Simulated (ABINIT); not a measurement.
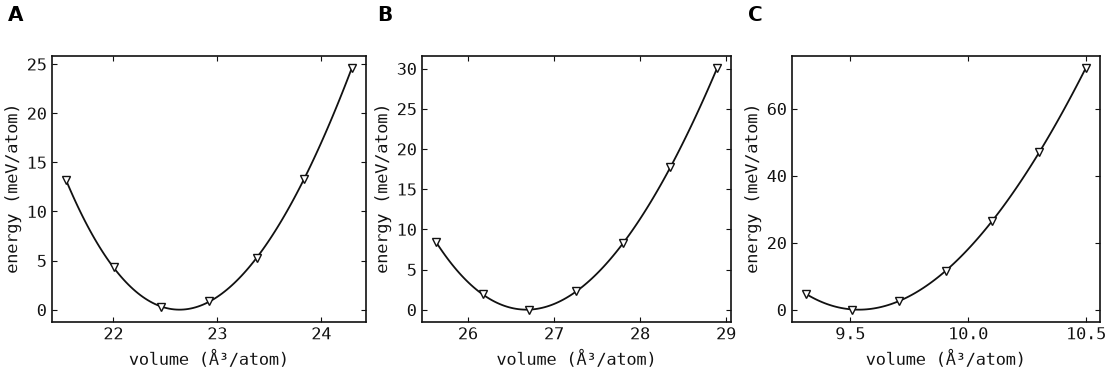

Each panel shows the energy against volume for one of these solids: HfB₂, P6/mmm (No. 191); Se, P3_121 (No. 152); SnAs, Fm-3m (No. 225).

Calculation (ABINIT 10.8.3): plane-wave DFT, no spin polarisation; energies at scaled volumes of the given cell, shape and fractions fixed, counted from the fit's minimum, third-order Birch-Murnaghan fit. Level: LDA.

**Which panel belongs to which solid?**

A is SnAs (energy from 0.28 meV/atom to 24.61 meV/atom, V0 22.64 Å³/atom, B0 73.6 GPa); B is Se (energy from 0.01 meV/atom to 30.08 meV/atom, V0 26.68 Å³/atom, B0 60.5 GPa); C is HfB₂ (energy from 0.05 meV/atom to 72.15 meV/atom, V0 9.536 Å³/atom, B0 276 GPa).

For HfB₂, limits of the calculation: pressures at fixed basis lie under the slope of the energies; the cutoff is too low for a sound stress, which is left out; shape and atomic fractions are frozen while scaling, which makes layered, chain and framework solids too stiff.

For Se, limits of the calculation: cutoff too low for stress; pressures at fixed basis lie under the slope of the energies; shape and atomic fractions are frozen while scaling, which makes layered, chain and framework solids too stiff.

For SnAs, limits of the calculation: pressures at fixed basis lie under the slope of the energies.

Time and hardware: 3 timed runs behind this (LDA equation of state; inputs of 2 to 3 atoms) took 31 to 64 s of wall time each, on one thread of Arm Neoverse V1 or Arm Neoverse V2. Launch command: `abinit run.abi > log 2>&1`. The hosts were shared with other jobs.
